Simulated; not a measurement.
## AlAs (F-43m): ε0 across the axis, mean against strain, fitted and tested on a withheld row

System: AlAs (F-43m), 1 Al and 1 As in the cell. From the study “AlAs (F-43m): modes against biaxial strain in the (111) plane”.

Method: DFT PBE, scalar-relativistic, plane waves, PAW; PAW set soft_1. Settings shared by all rows: cutoff 420 eV. Only the zone centre was solved, so an instability at another wavevector cannot show here.

Stress is positive in compression; energies are extrapolated to zero smearing, and E0 is that at rest; the axis is the normal of the plane; the edges not held and the atoms are relaxed in each cell.

Computed values, one withheld:

| strain (%) | ε0 across the axis, mean |
| --- | --- |
| -4 | 10.840 |
| -3 | 10.963 |
| -2 | 11.125 |
| -1 | 11.327 |
| 0 | 11.562 |
| 1 | ? |
| 2 | 12.195 |
| 3 | 12.575 |
| 4 | 13.020 |

Q: Choose a law, fit it, and give the withheld ε0 across the axis, mean (strain = 1 %).

**Law.** No simple law fixes how ε0 follows the strain; it is smooth while the state stays the same, so a cubic is fitted. In symbols, ε0 = c0 + c1 x + c2 x² + c3 x³, x in %.

**Fit.** Least squares on 8 rows gives c0 = 11.5667, c1 = 0.26465, c2 = 0.022684 and c3 = 4.8661e-4.

```csv
strain (%),computed,fit,computed − fit
-4,10.840,10.8399,0.0001
-3,10.963,10.9638,-0.0008
-2,11.125,11.1242,0.0008
-1,11.327,11.3242,0.0028
0,11.562,11.5667,-0.0047
2,12.195,12.1906,0.0044
3,12.575,12.5779,-0.0029
4,13.020,13.0194,0.0006
```

At zero strain ε0 changes by 2.29 % for each percent of strain.

**Prediction.** At strain = 1 % the law predicts 11.8545. The computed value is 11.859, 0.0045 above the prediction (under 0.1 % of it). The row lies between fitted rows, so this is an interpolation. The miss is 1.6 times the rms residual of the fit, 0.0027.

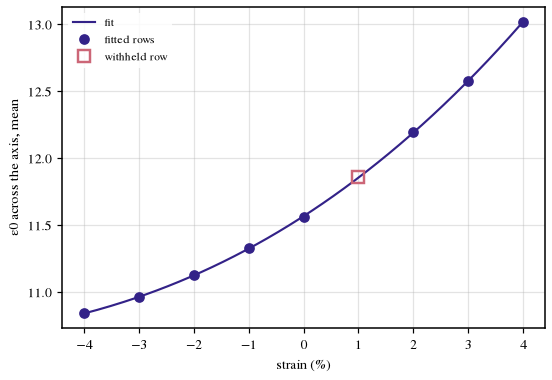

The rows, the fitted law and the withheld row.

Measured cost of this study's runs, whether or not they are used above (PBE, AlAs, 2 atoms, cutoff 420 eV), all on 4 threads of Intel Xeon Platinum 8375C at 2.90GHz (Ice Lake), shared host:

| run | k-mesh | runs | wall time |
| --- | --- | --- | --- |
| cell relaxation | 8×8×8 | 1 | 2.3 s |
| cell relaxation | 12×12×12 | 9 | 2.2 to 12 s each |
| DFPT phonons | 12×12×12 | 9 | 27 to 48 s each |

[Logs are printed without paths, hosts, clocks, repeated set-up lines and the standing remarks that a program may print on its own settings, such as how far it seeks lower states.]

[Hosts, paths, dates, database ids (printed as entryN), source tags and the programs' standing remarks are cut or masked in the printed files.]
